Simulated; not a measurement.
Ga$_{2}$Cu: single-point calculation

Ga$_{2}$Cu (P4/mmm, 3 atoms in the cell), computed with DFT r2SCAN, scalar-relativistic, plane waves, PAW, no spin polarisation.

The structure derives from an entry of the Crystallography Open Database. It belongs to a series of runs on one base structure; here: the database's cell and atoms. Figures and captions count atoms from 1; the log counts them from 0 in places.

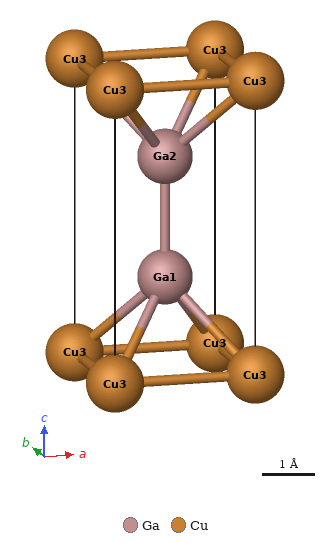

*The input geometry (ball-and-stick view of the cell of the calculation, seen slightly off an axis; atoms are numbered from 1 in the order of the input). An atom can appear more than once, as a periodic image.*

## Key numbers

```csv
quantity,value
outcome,converged
space group (tolerance 0.01 Å),P4/mmm (123)
electrons treated,45
free energy,−14211.9263 eV
Fermi energy,12.172 eV
gap on the k-point mesh,none (metallic)
pressure,−2.88 GPa
largest force (length of the vector),1.043 eV/Å
hardware,"1 thread of Intel Xeon @ 2.50GHz (Skylake/Cascade Lake), 16 GiB of memory available, shared host"
wall time,34 s
peak memory,0.65 GiB
```

## Input
```yaml
crystal:
  lattice:
    - [2.83, 0.0, 0.0]
    - [0.0, 2.83, 0.0]
    - [0.0, 0.0, 5.839]
  atoms:
    - { symbol: Ga, position: [0.5, 0.5, 0.295] }
    - { symbol: Ga, position: [0.5, 0.5, 0.705] }
    - { symbol: Cu, position: [0.0, 0.0, 0.0] }
basis:
  ecutwfc: 500
kpoints:
  mp_grid: { grid: [14, 14, 8] }
hamiltonian:
  xc: r2scan
scf:
  occupations: { method: gaussian, width: 0.1 }
output:
  forces: true
  stress: true
  eigenvalues: true
  populations: true
```

Command:
```bash
dft run input.yaml --threads 1 --pin off --max-ram 2560MiB --backend cpu --events-out ev --progress --plain --runs-dir out
```

## Log
```
Engine: dft, x86_64-unknown-linux-gnu
Pseudopotentials: kind: paw
Pseudopotential: Ga, paw, valence charge 13, recommended cutoff 500 eV (meta_gga), Ga.paw
Pseudopotential: Cu, paw, valence charge 19, recommended cutoff 500 eV (meta_gga), Cu.paw
Functional definition: r2SCAN
  parameter k0 = 0.174
  parameter k1 = 0.065
  parameter a1 = 4.9479
  exchange = r2scan_x(k0 = k0, k1 = k1, a1 = a1)
  correlation = r2scan_c
Crystal: 3 atoms, lattice volume = 46.764 Å³
Basis set: ecut = 500 eV, 1189 PW (Γ), exchange–correlation on 96×96×180 points (64 copies of the dense FFT grid, shifted against one another)
Bands: 27, of which v1, the nominal top of the filled ones, is band 23 counted from 1 (22 counted from 0)
Symmetry: 16 space group operations
Space group: P4/mmm (ITA 123), of the structure as read, at distance tolerance 3.6e-5 Å
k-points: 180 of 1568
Non-local potential: Ga, projectors of the file, l = 0: 2, l = 1: 2, l = 2: 3, l = 3: 1
Non-local potential: Cu, projectors of the file, l = 0: 3, l = 1: 2, l = 2: 3, l = 3: 1
PAW form: soft (Blöchl's): semilocal exchange-correlation on the pseudo side does not see the compensation charge
PAW frozen core: Ga, regenerated for the run's functional (the file was generated under x = pbe(κ = 0.804, μ = 0.2195149727645171), c = pbe(β = 0.06672455060314922))
PAW frozen core: Cu, regenerated for the run's functional (the file was generated under x = pbe(κ = 0.804, μ = 0.2195149727645171), c = pbe(β = 0.06672455060314922))
PAW one-centre angular grid: Ga, 590 points (default); XC on 160 Gauss nodes
PAW one-centre angular grid: Cu, 590 points (default); XC on 160 Gauss nodes
Initial density: superposition of atomic densities (neutral atoms: chi_scale 0, normalization atom), corrected by the library's trained network
Initial wavefunctions: pseudopotential atomic-orbital guess
Functional: x = r2scan, c = r2scan; τ floored in thin density (d = 2e-4 eV/Å³)
SCF iter   1: F=—  HF=-14211.932715 eV  |F-HF|=—  |Δ(HF+E_count)|=         —  Δρ=2.36e-2  dr2=1.50e-1  dr2_τ=3.06e-3  ethr=1.77e-3  ⟨swp⟩=4.9  Hψ=17392  notcnv=0
preconditioner: auto → Kerker (q_TF=auto, 2.711 Å⁻¹)  [metal: Δε(μ)=0.028 eV  Ē_g=15.135 eV  σ=0.100 eV  W_gap=0.15  n_scr=16 (ndim 8)  ℏωp=33.0 eV  f_vac=0.005  D(μ)=1.17/eV (n_scr^D=2)]
SCF iter   2: F=—  HF=-14211.942642 eV  |F-HF|=—  |Δ(HF+E_count)|=   9.93e-3  Δρ=1.32e-2  dr2=4.34e-2  dr2_τ=9.97e-4  ethr=3.33e-4  ⟨swp⟩=2.5  Hψ=11089  notcnv=0  defer=72
SCF iter   3: F=—  HF=-14211.928035 eV  |F-HF|=—  |Δ(HF+E_count)|=   1.46e-2  Δρ=6.02e-3  dr2=1.15e-2  dr2_τ=6.13e-5  ethr=9.65e-5  ⟨swp⟩=2.0  Hψ=9574  notcnv=0  defer=72
SCF iter   4: F=—  HF=-14211.926368 eV  |F-HF|=—  |Δ(HF+E_count)|=   1.67e-3  Δρ=1.89e-3  dr2=9.99e-4  dr2_τ=1.23e-5  ethr=2.56e-5  ⟨swp⟩=1.1  Hψ=6162  notcnv=0  defer=72
SCF iter   5: F=—  HF=-14211.926177 eV  |F-HF|=—  |Δ(HF+E_count)|=   1.91e-4  Δρ=8.11e-4  dr2=1.47e-4  dr2_τ=1.05e-6  ethr=2.22e-6  ⟨swp⟩=2.0  Hψ=8018  notcnv=0  defer=72
SCF iter   6: F=—  HF=-14211.926306 eV  |F-HF|=—  |Δ(HF+E_count)|=   1.29e-4  Δρ=2.83e-4  dr2=2.86e-5  dr2_τ=2.34e-7  ethr=3.27e-7  ⟨swp⟩=2.0  Hψ=8817  notcnv=0  defer=72
SCF iter   7: F=—  HF=-14211.926307 eV  |F-HF|=—  |Δ(HF+E_count)|=   9.82e-7  Δρ=1.34e-4  dr2=1.06e-5  dr2_τ=2.09e-8  ethr=6.36e-8  ⟨swp⟩=2.3  Hψ=7048  notcnv=0  defer=72
SCF iter   8: F=—  HF=-14211.926307 eV  |F-HF|=—  |Δ(HF+E_count)|=   2.96e-7  Δρ=4.28e-5  dr2=1.93e-6  dr2_τ=9.50e-9  ethr=2.35e-8  ⟨swp⟩=1.1  Hψ=4809  notcnv=0  defer=72
SCF iter   9: F=—  HF=-14211.926307 eV  |F-HF|=—  |Δ(HF+E_count)|=   6.52e-8  Δρ=1.49e-5  dr2=2.45e-7  dr2_τ=6.16e-10  ethr=4.28e-9  ⟨swp⟩=1.9  Hψ=5157  notcnv=0  defer=72
SCF iter  10: F=-14211.926307 eV  HF=-14211.926307 eV  |F-HF|=4.19e-9  |Δ(HF+E_count)|=   1.40e-8  Δρ=3.21e-6  dr2=9.28e-9  dr2_τ=2.49e-11  ethr=2.22e-10  ⟨swp⟩=5.7  Hψ=18491  notcnv=0
SCF 1 converged in 10 iterations: F = -14211.926307 eV  dr2 = 9.28e-9
  greatest PAW one-centre occupation: 1.000 electrons in one spin orbital (limit 2), on the Cu atom at site 2 (counted from 0), in its partial waves of l = 0
```

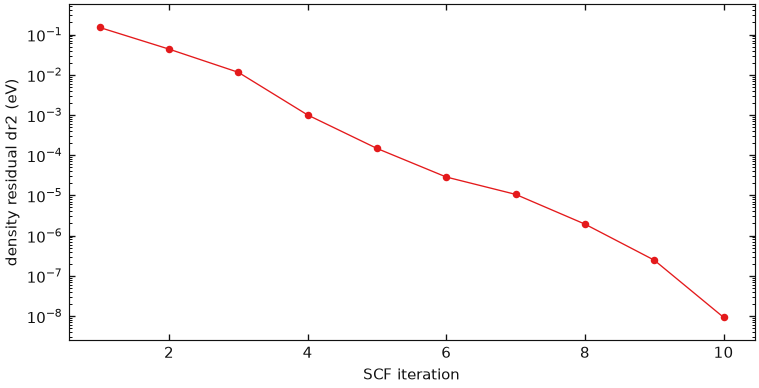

*Convergence of the self-consistent field: density residual dr2 against the SCF iteration.*

The residual falls at every step.

```
SCF converged after 10 iterations
Free energy (F): -14211.926307 eV
Harris-Foulkes:  -14211.926307 eV  (|F-HF|=4.19e-9)
Internal energy: -14211.921317 eV  (E = F + TS)
E sigma→0 (E₀):  -14211.923812 eV
Entropy (-TS):   -0.004990 eV (-1.663 meV/atom)
Fermi energy:    12.172369 eV
--- Per-component energies (eV) ---
  E_band       = -505.295188
  E_kinetic    = 529.194898
  E_local      = -8579.728855  (includes V_loc(G=0)·N_el)
  E_nonlocal   = 1246.245150
  E_hartree    = 3931.629749
  E_xc         = -208.759836
  E_vxc        = -244.427590  (∫ρ·V_xc dr)
  E_paw        = -5682.527815  (= ΣΔE_a)
  E_vpaw       = -1335.371637  (= ΣTr[D̂ρ^β])
  E_aug_tail   = 0.000059  (compensation charges beyond the density's cutoff)
  E_vtau       = 15.539016  (kinetic-family band-sum trace: ∫τ·v_τ [+ j·A + Jᵃ·Aᵃ] dr)
  E_ewald      = -5446.367420
  E_core_change = -1.607248  (= ΣΔE_core)
  E_smearing   = -0.004990  (= −TS)
  E_closure    = -0.000000  (closes the sum)
  Σ components = -14211.926307   (vs F -14211.926307, Δ=0.00e0)
--- Forces (eV/Å), atoms counted from 1 ---
  atom   1  Ga     0.00000000     0.00000000    -1.04329461
  atom   2  Ga     0.00000000     0.00000000     1.04329461
  atom   3  Cu     0.00000000     0.00000000     0.00000000
  max |Σ_I F_I| component: 0.00e0 eV/Å
--- Stress (GPa, compression-positive) ---
       -3.908170       0.000000       0.000000
        0.000000      -3.908170       0.000000
        0.000000       0.000000      -0.812530
  P = ⅓ Tr σ = -2.8763 GPa (-28.763 kbar)
--- Band table (eV; the first three rows and the last of 180) ---
  k-point 0: bands = ["-104.9678", "-60.8256", "-60.7591", "-60.7591", "-3.6569", "-3.5751", "-3.5149", "-3.3085", "-3.3085", "-3.1925", "-3.1644", "-3.1393", "-3.0937", "-3.0937", "0.3403", "4.4213", "5.7340", "7.9962", "8.7630", "8.8501", "8.8501", "9.1812", "18.8504", "19.1516", "19.1516", "21.4219", "22.9635"]
  k-point 1: bands = ["-104.9678", "-60.8256", "-60.7591", "-60.7591", "-3.6510", "-3.5742", "-3.5159", "-3.3074", "-3.3074", "-3.1970", "-3.1642", "-3.1396", "-3.0949", "-3.0949", "0.4128", "3.8284", "6.3892", "7.9962", "8.8264", "8.8490", "8.8490", "9.1812", "17.6345", "19.2431", "19.2431", "22.6942", "22.9434"]
  k-point 2: bands = ["-104.9678", "-60.8256", "-60.7591", "-60.7591", "-3.6361", "-3.5718", "-3.5182", "-3.3047", "-3.3047", "-3.2083", "-3.1635", "-3.1402", "-3.0977", "-3.0977", "0.6305", "2.9587", "7.3258", "7.9963", "8.8463", "8.8463", "9.1178", "9.1812", "15.7979", "19.5147", "19.5147", "22.1289", "22.1289"]
  k-point 179: bands = ["-104.9659", "-60.8228", "-60.7745", "-60.7745", "-3.4826", "-3.4700", "-3.4651", "-3.4651", "-3.4400", "-3.2228", "-3.2228", "-3.0420", "-3.0243", "-2.9737", "6.9422", "7.7476", "7.7476", "8.7794", "9.5108", "9.6450", "11.2147", "11.2147", "12.2104", "12.2104", "13.3629", "15.4094", "15.7599"]
--- Löwdin populations: 3 sites ---
  site symbol       q [e]
     0     Ga     13.3203
     1     Ga     13.3203
     2     Cu     18.2275
  spilling = 0.002930 (of n_electrons = 45.000000)
```

## File populations.tsv
```
# site	symbol	l	j	q
# orbitals = lowdin
# n_electrons = 45.000000
# spilling = 0.002930
0	Ga	0_4S	-	1.147207
0	Ga	1_4P	-	2.187674
0	Ga	2_3D	-	9.985445
1	Ga	0_4S	-	1.147207
1	Ga	1_4P	-	2.187674
1	Ga	2_3D	-	9.985445
2	Cu	0_3S	-	1.987504
2	Cu	0_4S	-	0.543731
2	Cu	1_3P	-	5.996845
2	Cu	2_3D	-	9.699400
```

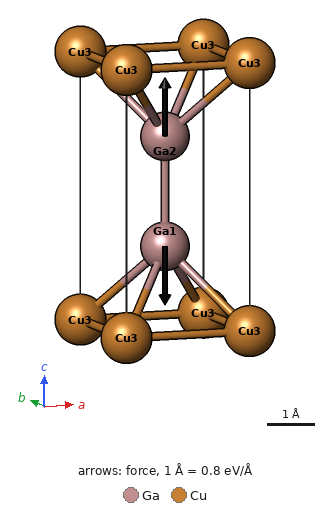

*Forces on the atoms as black arrows (ball-and-stick view of the cell of the calculation, seen slightly off an axis; atoms are numbered from 1 in the order of the input).*

The largest act on Ga1, Ga2 (1.04 eV/Å). The geometry is not a stationary point of this energy.

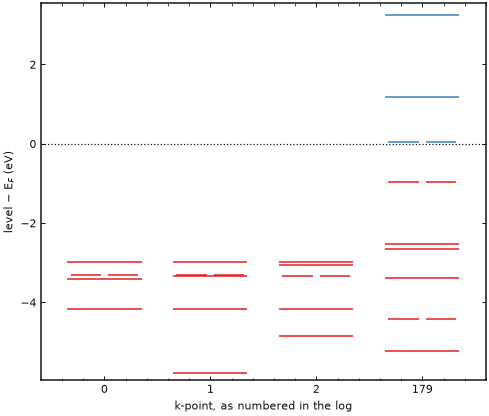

*Kohn–Sham levels near the Fermi level (dotted) at the few k-points that the log prints; levels within 0.02 eV of each other stand side by side.*

The system is metallic on the full mesh.
